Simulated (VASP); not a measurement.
# Atoms in TiOs

TiOs, cubic, space group Pm3̄m (No. 221); a = 3.084 Å. This is the relaxed structure, by r²SCAN in VASP.

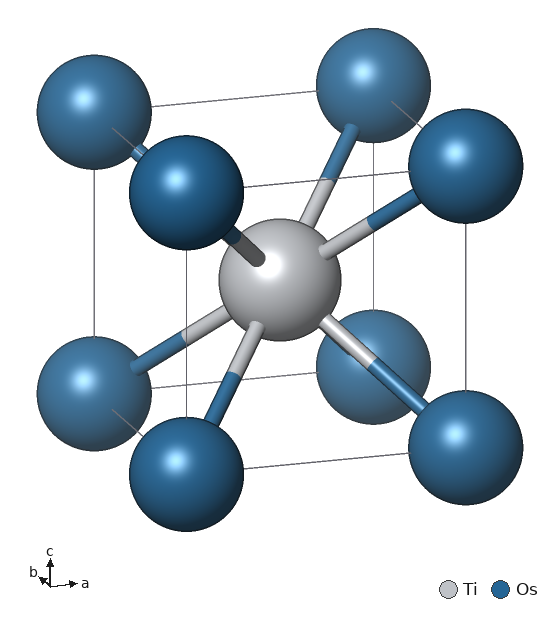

An atom on a face belongs half to this cell, one on an edge a quarter and one at a corner an eighth, since the neighbouring cells share it. That gives:

| element | place | drawn | share of each | atoms |
| --- | --- | --- | --- | --- |
| Ti | inside | 1 | 1 | 1 |
| Os | at a corner | 8 | 1/8 | 1 |

So the cell holds 1 Ti and 1 Os, which is one formula unit of TiOs.

Its volume is 29.34 Å³ and the atoms in it weigh 238.10 u, so the density is 238.10 × 1.6605 / 29.34 = 13.48 g/cm³.

Cost of the run (VASP, cell relaxation, r2SCAN, TiOs, 2 atoms, k-mesh 6×6×6, cutoff 520 eV): 2.1 min of wall time on 2 MPI ranks of AMD EPYC 7R43 (Zen 3), shared host.
